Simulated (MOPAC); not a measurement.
# PM3 run of CH3NO (formamide)

What is the adiabatic ionisation energy of CH3NO (formamide) at PM3? 

Program for the calculation: MOPAC 23.2.5.

10 further runs of the same task are left out: 10 set aside as unsound or not needed.

**Measured values to compare with.**

From CRC Handbook of Chemistry and Physics, for the gas at 298.15 K: heat of formation -46.3 kcal/mol.

The runs below are set against these values where they give the same quantity.

### 1 The structure to begin with

The species is CH3NO (6 atoms), meant as a singlet with charge 0. As SMILES, `NC=O`. All atoms were displaced at random from a relaxed shape. The run starts from this shape.

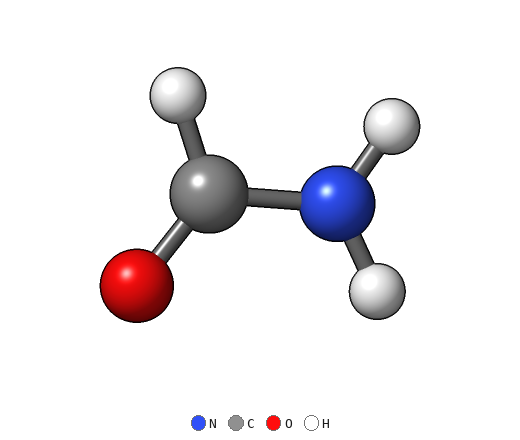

Viewed from a chosen angle; nitrogen blue, carbon grey, oxygen red, hydrogen white.

### 2 A geometry optimisation at PM3

File calc.mop:

```
PM3 DISP SINGLET CYCLES=300 EF GNORM=0.05 BONDS GRADIENTS AUX(PRECISION=9) THREADS=1
job CH3NO

N      0.141065    -0.577373    -0.352463
C     -0.125401     0.585003     0.308632
O     -1.247154     0.917948     0.688303
H     -0.619588    -1.229484    -0.537078
H      1.072596    -0.810913    -0.619087
H      0.772134     1.185031     0.467832
```

On the command line:

```
$ mopac calc.mop
```

calc.out:

```text
MOPAC v23.2.5
PM3 CALCULATION RESULTS
[...]
 *  GNORM      - EXIT WHEN GRADIENT NORM DROPS BELOW 0.050
[...]
           Empirical Formula: C H3 N O  =     6 atoms
      MOLECULAR POINT GROUP   :   Cs
[...]
 CYCLE:     1 TIME:   0.000 TIME LEFT:  2.00D  GRAD.:    75.198 HEAT: -38.37031
[...]
 CYCLE:    26 TIME:   0.000 TIME LEFT:  2.00D  GRAD.:     0.045 HEAT: -40.54573
[...]
     SCF FIELD WAS ACHIEVED
[...]
                              SUM =        -40.54573 KCAL/MOL = FINAL HEAT OF FORMATION
          TOTAL ENERGY            =       -620.84720 EV
          ELECTRONIC ENERGY       =      -1523.01257 EV
          CORE-CORE REPULSION     =        902.16537 EV
          COSMO AREA              =         75.57 SQUARE ANGSTROMS
          COSMO VOLUME            =         56.72 CUBIC ANGSTROMS
          GRADIENT NORM           =          0.04542          =       0.01854 PER ATOM
          IONIZATION POTENTIAL    =          9.883163 EV
          HOMO LUMO ENERGIES (EV) =         -9.883  1.294
          NO. OF FILLED LEVELS    =          9
          MOLECULAR WEIGHT        =         45.0408         POINT GROUP:  C1
[...]
                             CARTESIAN COORDINATES
   1    N        0.112462163    -0.568356295    -0.381528713
   2    C       -0.096290648     0.615249634     0.324926244
   3    O       -1.235691571     0.876711682     0.671397509
   4    H       -0.620245115    -1.226604255    -0.503460026
   5    H        1.035484793    -0.874348866    -0.567507499
   6    H        0.770369510     1.271854829     0.502093466
           Empirical Formula: C H3 N O  =     6 atoms
      MOLECULAR POINT GROUP   :   C1
[...]
              NET ATOMIC CHARGES AND DIPOLE CONTRIBUTIONS
  ATOM NO.   TYPE          CHARGE      No. of ELECS.   s-Pop       p-Pop
    1          N          -0.036577        5.0366     1.30786     3.72872
    2          C           0.219797        3.7802     1.20209     2.57811
    3          O          -0.391724        6.3917     1.86766     4.52406
    4          H           0.071787        0.9282     0.92821
    5          H           0.055788        0.9442     0.94421
    6          H           0.080929        0.9191     0.91907
 DIPOLE           X         Y         Z       TOTAL
 POINT-CHG.     2.567    -1.063    -0.984     2.947
 HYBRID         0.405    -0.416     0.098     0.589
 SUM            2.972    -1.479    -0.886     3.436
[...]
 * JOB ENDED NORMALLY *
[...]
```

It took 0.06 s on 1 thread of Arm Neoverse N1, shared host.

Step by step:

```
step  energy from the first frame kept (eV)  largest force (eV/Å)
   0                                 0.0000                2.1576
   2                                -0.0616                1.0307
   4                                -0.0798                0.8481
   6                                -0.0900                0.1985
   8                                -0.0932                0.0653
  10                                -0.0936                0.0196
  12                                -0.0938                0.0086
  14                                -0.0938                0.0069
  16                                -0.0939                0.1147
  18                                -0.0942                0.0316
  20                                -0.0943                0.0139
  22                                -0.0943                0.0077
  24                                -0.0943                0.0014
  25                                -0.0943                0.0014
```

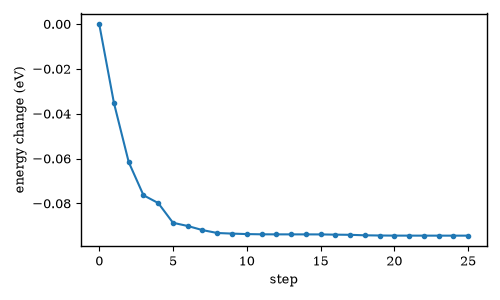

Energy along the run.

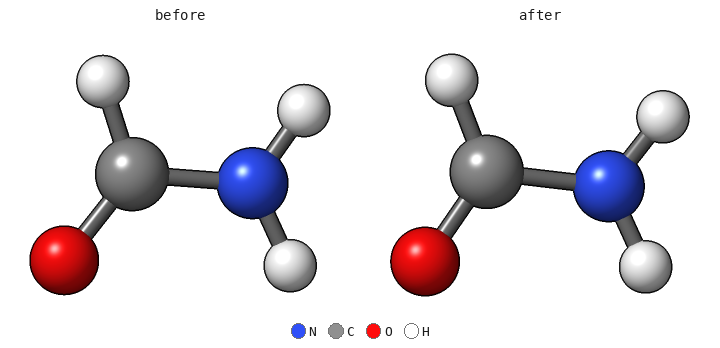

Before and after, at one scale.

After the run. Bond lengths: N1–C2 1.394 Å, C2–O3 1.219 Å, N1–H4 0.992 Å, N1–H5 0.990 Å, C2–H6 1.102 Å. Angles: N1–C2–O3 117.8°, N1–C2–H6 118.0°, O3–C2–H6 124.2°, C2–N1–H4 121.0°, C2–N1–H5 119.8°, H4–N1–H5 117.4°.

### 3 The doublet cation: a geometry optimisation at PM3

File job.mop:

```
pm3 disp cycles=300 charge=1 gnorm=0.05 uhf doublet aux(precision=6) t=10m threads=1
CH3NO optimise

N      0.112462 1    -0.568356 1    -0.381529 1
C     -0.096291 1     0.615250 1     0.324926 1
O     -1.235692 1     0.876712 1     0.671398 1
H     -0.620245 1    -1.226604 1    -0.503460 1
H      1.035485 1    -0.874349 1    -0.567507 1
H      0.770370 1     1.271855 1     0.502093 1
```

On the command line:

```
$ mopac job.mop
```

job.out:

```text
MOPAC v23.2.5
PM3 CALCULATION RESULTS
[...]
 *  GNORM      - EXIT WHEN GRADIENT NORM DROPS BELOW 0.050
[...]
           Empirical Formula: C H3 N O  =     6 atoms
      MOLECULAR POINT GROUP   :   C1
[...]
 CYCLE:     1 TIME:   0.000 TIME LEFT: 10.00M  GRAD.:    80.471 HEAT:  177.6517
[...]
 CYCLE:    17 TIME:   0.000 TIME LEFT: 10.00M  GRAD.:     0.043 HEAT:  173.9562
[...]
     SCF FIELD WAS ACHIEVED
[...]
                              SUM =        173.95615 KCAL/MOL = FINAL HEAT OF FORMATION
          TOTAL ENERGY            =       -611.53384 EV
          ELECTRONIC ENERGY       =      -1504.70742 EV
          CORE-CORE REPULSION     =        893.17358 EV
          COSMO AREA              =         76.37 SQUARE ANGSTROMS
          COSMO VOLUME            =         57.46 CUBIC ANGSTROMS
          GRADIENT NORM           =          0.04263          =       0.01740 PER ATOM
          IONIZATION POTENTIAL    =         18.031566 EV
          ALPHA SOMO LUMO (EV)    =        -18.187 -6.018
          BETA  SOMO LUMO (EV)    =        -18.032 -8.683
          NO. OF ALPHA ELECTRONS  =          9
          NO. OF BETA  ELECTRONS  =          8
          MOLECULAR WEIGHT        =         45.0408         POINT GROUP:  Cs
[...]
                             CARTESIAN COORDINATES
   1    N        0.115622028    -0.618933750    -0.362395065
   2    C       -0.096298448     0.673124570     0.352572972
   3    O       -1.235142386     0.866547535     0.657636315
   4    H       -0.633114971    -1.238771195    -0.552309710
   5    H        1.018463962    -0.882038095    -0.662842998
   6    H        0.786316807     1.320967687     0.534340140
           Empirical Formula: C H3 N O  =     6 atoms
      MOLECULAR POINT GROUP   :   Cs
[...]
              NET ATOMIC CHARGES AND DIPOLE CONTRIBUTIONS
  ATOM NO.   TYPE          CHARGE      No. of ELECS.   s-Pop       p-Pop
    1          N           0.553066        4.4469     1.29692     3.15002
    2          C           0.170992        3.8290     1.24430     2.58471
    3          O          -0.102045        6.1020     1.85447     4.24758
    4          H           0.098184        0.9018     0.90182
    5          H           0.091833        0.9082     0.90817
    6          H           0.187969        0.8120     0.81203
 DIPOLE           X         Y         Z       TOTAL
 POINT-CHG.     3.626    -2.627    -2.025     4.914
 HYBRID         0.274    -0.474    -0.297     0.623
 SUM            3.900    -3.101    -2.322     5.497
[...]
                    (S**2)  =    0.766600
[...]
 * JOB ENDED NORMALLY *
[...]
```

It took 0.06 s on 1 thread of Arm Neoverse N1, shared host.

Steps, from the record of the run:

```
step  energy from the first frame kept (eV)  largest force (eV/Å)
   0                                 0.0000                2.4511
   1                                -0.0668                1.7943
   2                                -0.1449                0.8727
   3                                -0.1483                1.2161
   4                                -0.1558                0.3797
   5                                -0.1576                0.2502
   6                                -0.1592                0.0738
   7                                -0.1596                0.0888
   8                                -0.1600                0.0508
   9                                -0.1602                0.0220
  10                                -0.1602                0.0126
  11                                -0.1602                0.0067
  12                                -0.1603                0.0050
  13                                -0.1603                0.0023
  14                                -0.1603                0.0016
  15                                -0.1603                0.0015
  16                                -0.1603                0.0013
```

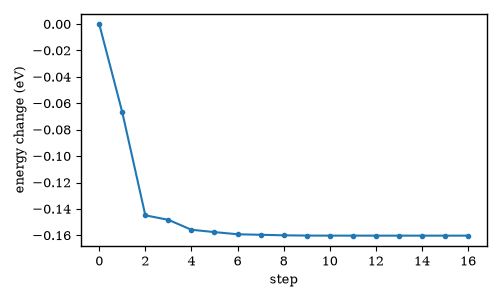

Energy along the run.

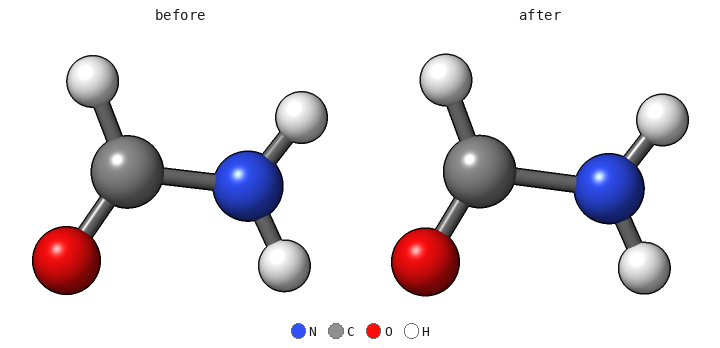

Before and after, at one scale.

After the run. Bond lengths: N1–C2 1.492 Å, C2–O3 1.195 Å, N1–H4 0.990 Å, N1–H5 0.987 Å, C2–H6 1.110 Å. Angles: N1–C2–O3 113.5°, N1–C2–H6 118.1°, O3–C2–H6 128.4°, C2–N1–H4 121.8°, C2–N1–H5 120.4°, H4–N1–H5 117.8°.

### 4 Outcome

At PM3:

| quantity | value |
| --- | --- |
| run 1, PM3: total energy at the end | -22.81571 Eh |
| run 1, PM3: dipole moment | 3.44 D |
| run 1, PM3: HOMO energy | -9.88 eV |
| run 1, PM3: LUMO energy | 1.29 eV |
| run 1, PM3: HOMO–LUMO gap | 11.18 eV |
| run 1, PM3: heat of formation | -40.5 kcal/mol |
| doublet cation: total energy at the end | -22.47345 Eh |
| doublet cation: HOMO energy (over α and β) | -18.03 eV |
| doublet cation: LUMO energy (over α and β) | -8.68 eV |
| doublet cation: heat of formation | 174.0 kcal/mol |
| doublet cation: ⟨S²⟩ | 0.767 |
| adiabatic ionisation energy (to the doublet cation, no zero-point term) | 9.302 eV |

In words: The adiabatic ionisation energy (to the doublet cation, no zero-point term) is 9.30 eV (215 kcal/mol). The optimisation (run 1, PM3) took 25 steps and changed the energy by -0.094 eV. The measured heat of formation at 298 K is -46.3 kcal/mol (CRC Handbook of Chemistry and Physics); the method is off by +5.8 kcal/mol. The optimisation (doublet cation) took 16 steps and changed the energy by -0.160 eV.
